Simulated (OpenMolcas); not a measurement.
# Fe³⁺ among point charges: CASSCF levels and susceptibility

How does a field of 6 point charges split the states of Fe³⁺, and what χT follows?

Method: state-averaged CASSCF, spin-orbit coupling by RASSI with atomic mean-field integrals. Code: OpenMolcas 26.06.

1 further run of the same task is left out (it didn't finish).

## 1. The system

- Species: Fe³⁺ (iron, Z = 26, 23 electrons)
- Basis: ANO-RCC-VDZP [5s4p2d1f], 34 functions
- Scalar Hamiltonian: DKH2, point nucleus
- Inactive shells: 1s 2s 2p 3s 3p
- Active space: 5 electrons in 5 orbitals (3d)
- Some configurations of this space: 3d⁵
- Orbitals: optimised for each spin and parity, averaged over all roots

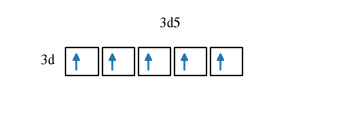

Outer shells as boxes.

The ion sits among 6 point charges of -2 e arranged as a trigonal antiprism (D3d), 1.7 Å from the ion, with a polar angle of 50.9° against the regular 54.74°. The active orbitals were held to one l.

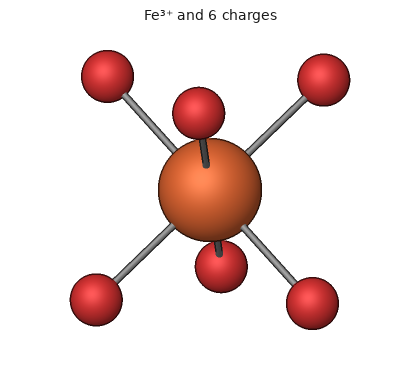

The ion and the point charges (red).

Each step is its own input file, run in one work folder so that later steps find the files of earlier ones. Labels, J, g values, rates, χT and fits are worked out afterwards by a script from the matrices that RASSI stores. The input lists half of the charges; inversion (Group=XYZ) makes the rest.

## 2. Basis and integrals

Input file a.inp:

```
&GATEWAY
Coord
1

Fe 0.0 0.0 0.0
Basis=ANO-RCC-VDZP
Group=XYZ
NoMove
AngMom=0.0 0.0 0.0
AMFI
XField
3 Angstrom 0
0.000000 1.319356 1.072054 -2.000000
1.142596 -0.659678 1.072054 -2.000000
1.142596 0.659678 -1.072054 -2.000000
&SEWARD
```

Run with:

```bash
> OMP_NUM_THREADS=1 MOLCAS_MEM=1689 MOLCAS_PROJECT=a pymolcas a.inp > a.log
```

Standard output:

```text
Basis set label: FE.ANO-RCC...5S4P2D1F.

      Electronic valence basis set:
      ------------------
      Associated Effective Charge  26.000000 au
      Associated Actual Charge     26.000000 au
      Nuclear Model: Point charge

      Shell  nPrim  nBasis  Cartesian Spherical Contaminant
         s      21       5        X
         p      15       4        X
         d      10       2                 X
         f       6       1                 X
                  Relativistic Douglas-Kroll-Hess integrals:
                    - DKH order of Hamiltonian: 2
                    - DKH order of Properties : 0
                  Atomic mean-field integrals
```

## 3. Reference wave functions, sextets of even parity, 1 root

Input file a.inp:

```
&RASSCF
FileOrb=start.orb
Symmetry=1
Spin=6
nActEl=5 0 0
Inactive=3 6
Ras2=5 0
CIRoot=1 1 1
SDav=1
CIMx=300
Iter=120 100
PrWF=0.3
OrbListing=Nothing
MaxOrb=0
SupSym
1
10 4 5 6 7 8 11 12 13 14 15
0
>>> COPY $Project.JobIph JOB001
```

start.orb holds the contracted functions of the basis, ordered by shell, or the orbitals of the step before.

Standard output, shortened:

```text
[...]
      Number of active orbitals                  5
[...]
      Spin quantum number                      2.5
[...]
      Active orbitals                            5   0
[...]
      Number of CSFs                             1
      Number of root(s) required                 1
[...]
      Convergence after  9 iterations
[...]
      Natural orbitals and occupation numbers for root  1
      sym 1:   1.000000   1.000000   1.000000   1.000000   1.000000
::    RASSCF root number  1 Total energy:  -1280.69430904
```

## 4. Reference wave functions, quartets of even parity, 24 roots

Input file a.inp:

```
&RASSCF
FileOrb=start.orb
Symmetry=1
Spin=4
nActEl=5 0 0
Inactive=3 6
Ras2=5 0
CIRoot=24 24 1
SDav=24
CIMx=300
Iter=120 100
PrWF=0.3
OrbListing=Nothing
MaxOrb=0
SupSym
1
10 4 5 6 7 8 11 12 13 14 15
0
>>> COPY $Project.JobIph JOB002
```

Standard output, shortened:

```text
[...]
      Number of active orbitals                  5
[...]
      Spin quantum number                      1.5
[...]
      Active orbitals                            5   0
[...]
      Number of CSFs                            24
      Number of root(s) required                24
[...]
      Convergence after  8 iterations
[...]
      Natural orbitals and occupation numbers for root  1
      sym 1:   1.441790   0.558210   1.000000   0.558211   1.441789
      Natural orbitals and occupation numbers for root  2
      sym 1:   1.284265   0.378559   1.023663   0.715736   1.597778
      Natural orbitals and occupation numbers for root  3
      sym 1:   1.308262   0.697160   1.593011   0.393994   1.007572
::    RASSCF root number  1 Total energy:  -1280.54894761
::    RASSCF root number  2 Total energy:  -1280.54674560
::    RASSCF root number  3 Total energy:  -1280.54674560
[...]
::    RASSCF root number 21 Total energy:  -1280.40087733
::    RASSCF root number 22 Total energy:  -1280.39549186
::    RASSCF root number 23 Total energy:  -1280.39549186
::    RASSCF root number 24 Total energy:  -1280.39368956
```

## 5. Reference wave functions, doublets of even parity, 75 roots

Input file a.inp:

```
&RASSCF
FileOrb=start.orb
Symmetry=1
Spin=2
nActEl=5 0 0
Inactive=3 6
Ras2=5 0
CIRoot=75 75 1
SDav=75
CIMx=300
Iter=120 100
PrWF=0.3
OrbListing=Nothing
MaxOrb=0
SupSym
1
10 4 5 6 7 8 11 12 13 14 15
0
>>> COPY $Project.JobIph JOB003
```

Run with:

```bash
> OMP_NUM_THREADS=1 MOLCAS_MEM=1689 MOLCAS_PROJECT=a pymolcas a.inp > a.log
```

Standard output, shortened:

```text
[...]
      Number of active orbitals                  5
[...]
      Spin quantum number                      0.5
[...]
      Active orbitals                            5   0
[...]
      Number of CSFs                            75
      Number of root(s) required                75
[...]
      Convergence after  7 iterations
[...]
      Natural orbitals and occupation numbers for root  1
      sym 1:   1.850532   0.150060   0.998816   0.150060   1.850532
      Natural orbitals and occupation numbers for root  2
      sym 1:   1.014605   0.171869   1.825770   0.148384   1.839372
      Natural orbitals and occupation numbers for root  3
      sym 1:   1.836367   0.138397   1.828900   0.182342   1.013995
::    RASSCF root number  1 Total energy:  -1280.48740552
::    RASSCF root number  2 Total energy:  -1280.48592805
::    RASSCF root number  3 Total energy:  -1280.48592805
[...]
::    RASSCF root number 27 Total energy:  -1280.40875181
::    RASSCF root number 28 Total energy:  -1280.40843784
::    RASSCF root number 29 Total energy:  -1280.39839442
::    RASSCF root number 30 Total energy:  -1280.39839442
```

## 6. State interaction with spin-orbit coupling

Input file a.inp:

```
&RASSI
NrOfJobIphs=3 1 24 75
1
1 2 3 4 5 6 7 8 9 10 11 12 13 14 15 16 17 18 19 20 21 22 23 24
1 2 3 4 5 6 7 8 9 10 11 12 13 14 15 16 17 18 19 20 21 22 23 24 25 26 27
28 29 30 31 32 33 34 35 36 37 38 39 40 41 42 43 44 45 46 47 48 49 50 51
52 53 54 55 56 57 58 59 60 61 62 63 64 65 66 67 68 69 70 71 72 73 74 75
IphNames
JOB001
JOB002
JOB003
EJob
SpinOrbit
DIPRint=1.0
SOCoupling=1000.0
Subsets=2
Property=9
'ANGMOM' 1 'ANGMOM' 2 'ANGMOM' 3 'MLTPL  1' 1 'MLTPL  1' 2 'MLTPL  1' 3
'AMFI' 1 'AMFI' 2 'AMFI' 3
SOProperty=3
'ANGMOM' 1 'ANGMOM' 2 'ANGMOM' 3
```

Standard output:

```text
SPIN-FREE ENERGIES:
  (Shifted by EMIN (a.u.) =      -1280.6943090377)

 SF State       Relative EMIN(au)   Rel lowest level(eV)    D:o, cm**(-1)      L_eff

     1             0.0000000000        0.0000000000              0.0000         0.0
     2             0.1453614273        3.9554859431          31903.1457         3.4
     3             0.1475634421        4.0154058192          32386.4321         3.3
     4             0.1475634421        4.0154058192          32386.4321         3.3
     5             0.1575195766        4.2863260395          34571.5510         3.9
     6             0.1647954091        4.4843115284          36168.4117         4.0
     7             0.1647954113        4.4843115883          36168.4121         4.0
     8             0.1670002102        4.5443072242          36652.3096         4.0
     9             0.1670002127        4.5443072906          36652.3101         4.0
    10             0.1694699797        4.6115130761          37194.3613         4.0
    11             0.1965677768        5.3488816977          43141.6403         2.3
    12             0.1965677782        5.3488817368          43141.6407         2.3
    13             0.2027890696        5.5181716993          44507.0563         2.1
    14             0.2059987628        5.6055119020          45211.5025         2.2
    15             0.2059987786        5.6055123297          45211.5060         2.2
    26             0.2069035143        5.6301314434          45410.0725         5.1
    27             0.2083809885        5.6703355640          45734.3406         5.1
    28             0.2083809907        5.6703356243          45734.3411         5.1
    16             0.2085441127        5.6747743994          45770.1423         2.0
    17             0.2209739127        6.0130064899          48498.1680         2.1
    18             0.2209739255        6.0130068361          48498.1708         2.1
    29             0.2209965897        6.0136235611          48503.1451         5.4
    30             0.2245468779        6.1102318261          49282.3433         5.5
    31             0.2245700700        6.1108629138          49287.4333         5.7
    32             0.2245700715        6.1108629542          49287.4337         5.7
    33             0.2263339216        6.1588597624          49674.5540         5.5
    34             0.2284871883        6.2174531321          50147.1414         5.5
    35             0.2284871910        6.2174532076          50147.1420         5.5
    36             0.2339087838        6.3649822625          51337.0441         5.9
    37             0.2339087859        6.3649823206          51337.0446         5.9
    38             0.2396167312        6.5203034245          52589.7938         6.0
    39             0.2536332141        6.9017113524          55666.0562         4.2
    40             0.2536332162        6.9017114096          55666.0566         4.2
    41             0.2544955160        6.9251757828          55855.3095         4.3
    42             0.2584197731        7.0319602604          56716.5844         3.3
    43             0.2584197745        7.0319602984          56716.5848         3.3
    44             0.2665008078        7.2518564160          58490.1666         3.8
    45             0.2665008208        7.2518567687          58490.1694         3.8
    46             0.2717985462        7.3960152208          59652.8857         3.6
    47             0.2801632445        7.6236302572          61488.7248         4.0
Eigenvalues of complex Hamiltonian:
   -----------------------------------
  (Shifted by EMIN (a.u.) =      -1280.6943090377)

 SO State       Relative EMIN(au)   Rel lowest level(eV)    D:o, cm**(-1)     J-value

     1            -0.0001346286        0.0000000000              0.0000         1.2
     2            -0.0001346286        0.0000000000              0.0000         1.2
     3            -0.0001326671        0.0000533749              0.4305         2.1
     4            -0.0001326671        0.0000533749              0.4305         2.1
     5            -0.0001316938        0.0000798594              0.6441         2.5
     6            -0.0001316938        0.0000798594              0.6441         2.5
     7             0.1451529643        3.9534768060          31886.9409         3.0
     8             0.1451529643        3.9534768060          31886.9409         3.0
     9             0.1451765138        3.9541176215          31892.1094         2.7
    10             0.1451765138        3.9541176215          31892.1094         2.7
    11             0.1466889798        3.9952739184          32224.0573         2.8
    12             0.1466889798        3.9952739184          32224.0573         2.8
    13             0.1471793694        4.0086180985          32331.6854         3.1
    14             0.1471793694        4.0086180985          32331.6854         3.1
    15             0.1476062777        4.0202348648          32425.3809         3.1
    16             0.1476062777        4.0202348648          32425.3809         3.1
    17             0.1479993166        4.0309299993          32511.6430         2.9
    18             0.1479993166        4.0309299993          32511.6430         2.9
    19             0.1573224283        4.2846247917          34557.8295         3.4
    20             0.1573224283        4.2846247917          34557.8295         3.4
    21             0.1573659264        4.2858084340          34567.3762         3.2
    22             0.1573659264        4.2858084340          34567.3762         3.2
    23             0.1642811426        4.4739810548          36085.0908         3.5
    24             0.1642811426        4.4739810548          36085.0908         3.5
    25             0.1645350369        4.4808898690          36140.8141         3.8
    26             0.1645350369        4.4808898690          36140.8141         3.8
    27             0.1647840920        4.4876670053          36195.4754         3.8
    28             0.1647840920        4.4876670053          36195.4754         3.8
    29             0.1650169813        4.4940042447          36246.5887         3.4
    30             0.1650169813        4.4940042447          36246.5887         3.4
    31             0.1666482339        4.5383928894          36604.6073         3.1
    32             0.1666482339        4.5383928894          36604.6073         3.1
    33             0.1668186889        4.5430312068          36642.0178         3.3
    34             0.1668186889        4.5430312068          36642.0178         3.3
    35             0.1669410325        4.5463603468          36668.8691         3.3
    36             0.1669410325        4.5463603468          36668.8691         3.3
    37             0.1670580787        4.5495453341          36694.5578         3.1
    38             0.1670580787        4.5495453341          36694.5578         3.1
    39             0.1693087346        4.6107888025          37188.5197         4.1
    40             0.1693087346        4.6107888025          37188.5197         4.1
    41             0.1693412046        4.6116723559          37195.6460         3.9
Weights of the five most important spin-orbit-free states for each spin-orbit state.

 SO State  Total energy (au)           Spin-free states, spin, and weights
 -------------------------------------------------------------------------------------------------------
    1        -0.000135       1 2.5  0.9993    4 1.5  0.0002    3 1.5  0.0002   17 1.5  0.0001   18 1.5  0.0001
    2        -0.000135       1 2.5  0.9993    4 1.5  0.0002    3 1.5  0.0002   17 1.5  0.0001   18 1.5  0.0001
    3        -0.000133       1 2.5  0.9993   16 1.5  0.0002    2 1.5  0.0001    4 1.5  0.0001    3 1.5  0.0001
    4        -0.000133       1 2.5  0.9993   16 1.5  0.0002    2 1.5  0.0001    4 1.5  0.0001    3 1.5  0.0001
    5        -0.000132       1 2.5  0.9993   16 1.5  0.0002    2 1.5  0.0002    3 1.5  0.0001    4 1.5  0.0001
    6        -0.000132       1 2.5  0.9993   16 1.5  0.0002    2 1.5  0.0002    3 1.5  0.0001    4 1.5  0.0001
    7         0.145153       2 1.5  0.9939    4 1.5  0.0011    3 1.5  0.0011   26 0.5  0.0010    9 1.5  0.0003
    8         0.145153       2 1.5  0.9939    4 1.5  0.0011    3 1.5  0.0011   26 0.5  0.0010    9 1.5  0.0003
    9         0.145177       2 1.5  0.9959    5 1.5  0.0013   13 1.5  0.0005    3 1.5  0.0002    4 1.5  0.0002
   10         0.145177       2 1.5  0.9959    5 1.5  0.0013   13 1.5  0.0005    3 1.5  0.0002    4 1.5  0.0002
   11         0.146689       4 1.5  0.4968    3 1.5  0.4968    2 1.5  0.0014   27 0.5  0.0008   28 0.5  0.0008
   12         0.146689       3 1.5  0.4968    4 1.5  0.4968    2 1.5  0.0014   27 0.5  0.0008   28 0.5  0.0008
```

These steps took 26 s in all on 1 thread, shared host.

Spin-free states, with their symmetry labels:

| state | degeneracy | E (cm-1) | free-ion L (%) |
| --- | --- | --- | --- |
| 6A1 | 1 | 0 | S (100) |
| 4A2 | 1 | 31903 | G (72) |
| 4E | 2 | 32386 | G (66) |
| 4A1 | 1 | 34572 | G (90) |
| 4E | 2 | 36168 | G (97) |
| 4E | 2 | 36652 | G (98) |
| 4A1 | 1 | 37194 | G (100) |
| 4E | 2 | 43142 | D (77) |
| 4A1 | 1 | 44507 | D (92) |
| 4E | 2 | 45212 | D (74) |
| 2A1 | 1 | 45410 | I (51) |
| 2E | 2 | 45734 | I (54) |
| 4A2 | 1 | 45770 | P (74) |
| 4E | 2 | 48498 | P (51) |
| 2A2 | 1 | 48503 | I (75) |
| 2A2 | 1 | 49282 | I (74) |
| 2E | 2 | 49287 | I (79) |
| 2A1 | 1 | 49675 | I (77) |
| 2E | 2 | 50147 | I (76) |
| 2E | 2 | 51337 | I (91) |
| 2A1 | 1 | 52590 | I (99) |
| 2E | 2 | 55666 | D (41) |
| 2A1 | 1 | 55855 | I (44) |
| 2E | 2 | 56717 | D (67) |

With spin-orbit coupling:

| E (cm-1) | Degeneracy | Label | 2S+1 | g |
| --- | --- | --- | --- | --- |
| 0.0 | 2 | E1/2 | 6 | 0.00 0.00 10.01 |
| 0.4 | 2 | E3/2 | 6 | 0.00 0.00 6.01 |
| 0.6 | 2 | E1/2 | 6 | 2.00 6.01 6.01 |
| 31887 | 2 | E1/2 | 4 | 2.10 3.93 3.93 |
| 31892 | 2 | E3/2 | 4 | 0.00 0.00 6.34 |
| 32224 | 2 | E1/2 | 4 | 0.01 0.01 7.65 |
| 32332 | 2 | E3/2 | 4 | 0.00 0.00 3.65 |
| 32425 | 2 | E1/2 | 4 | 0.20 0.20 0.35 |
| 32512 | 2 | E1/2 | 4 | 0.16 0.16 4.35 |
| 34558 | 2 | E1/2 | 4 | 1.90 3.67 3.67 |
| 34567 | 2 | E3/2 | 4 | 0.00 0.00 5.69 |
| 36085 | 2 | E1/2 | 4 | 0.29 0.29 2.84 |
| 36141 | 2 | E1/2 | 4 | 0.09 0.09 1.23 |
| 36195 | 2 | E3/2 | 4 | 0.00 0.00 5.53 |
| 36247 | 2 | E1/2 | 4 | 0.01 0.01 9.85 |
| 36605 | 2 | E1/2 | 4 | 1.15 1.15 4.40 |
| 36642 | 2 | E1/2 | 4 | 0.84 1.05 1.05 |
| 36669 | 2 | E3/2 | 4 | 0.00 0.00 3.13 |
| 36695 | 2 | E1/2 | 4 | 0.00 0.00 6.41 |
| 37189 | 2 | E1/2 | 4 | 1.98 3.96 3.96 |
| 37196 | 2 | E3/2 | 4 | 0.00 0.00 5.95 |
| 42811 | 2 | E1/2 | 4 | 0.01 0.01 6.96 |
| 42983 | 2 | E3/2 | 4 | 0.00 0.00 2.86 |
| 43176 | 2 | E1/2 | 4 | 0.91 0.91 1.27 |

The table of states holds 24 of 67 computed; the rest, higher up, is left out. Principal g values are given for doublets only; a zero marks a field direction without first-order Zeeman splitting.

Powder χT (cm³ K/mol): 4.38 at 2 K, 4.38 at 5 K, 4.39 at 10 K, 4.39 at 20 K, 4.39 at 50 K, 4.39 at 100 K, 4.39 at 150 K, 4.39 at 200 K, 4.39 at 250 K, 4.39 at 300 K.

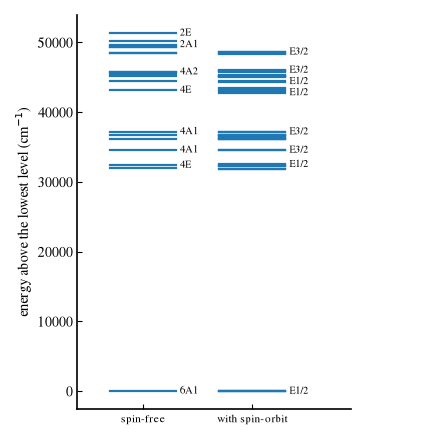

The states in the field without (left) and with (right) spin-orbit coupling.

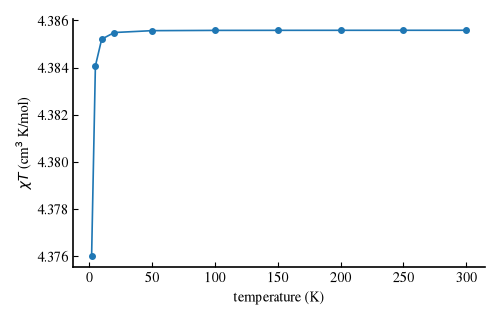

χT against temperature.

Orbitals of the lowest block (energies include the constant potential of the surroundings):

| shell | space | energy (hartree) | mean occupation | ⟨r²⟩ (bohr²) |
| --- | --- | --- | --- | --- |
| 1s | inactive | -261.3000 | 2.000 | 0.00455 |
| 2s | inactive | -30.0861 | 2.000 | 0.0831 |
| 2p | inactive | -25.1545 | 6.000 | 0.0677 |
| 3s | inactive | -1.8797 | 2.000 | 0.752 |
| 3p | inactive | -0.3794 | 6.000 | 0.847 |
| 3d | RAS2 |  | 5.000 | 1.21 |

## 7. Results

| quantity | value |
| --- | --- |
| method | CASSCF |
| spin-free ground state | 6A1, 1-fold in its orbital part |
| lowest level | 2-fold E1/2, g = 0.00, 0.00, 10.01 |
| next level | 0.4 cm⁻¹ |
| χT at 300 K | 4.39 cm³ K/mol |
| effective moment at 300 K | 5.92 μB |

In words: The spin-free ground state (6A1) comes to 100 % from free-ion S terms and keeps the highest spin of the shell. χT at 300 K is 4.39, against 4.39 cm³ K/mol for the spin alone, as a half-filled shell (L = 0) has no orbital moment. An active space of the d shell alone favours high spin; real ions in strong fields can be low spin. The field of point charges can differ much from that of real complexes. With metal d orbitals alone active, the gaps between spin states are rough; where two lie within a few thousand cm-1, their order is open. This is an electrostatic model: the charges have no orbitals.
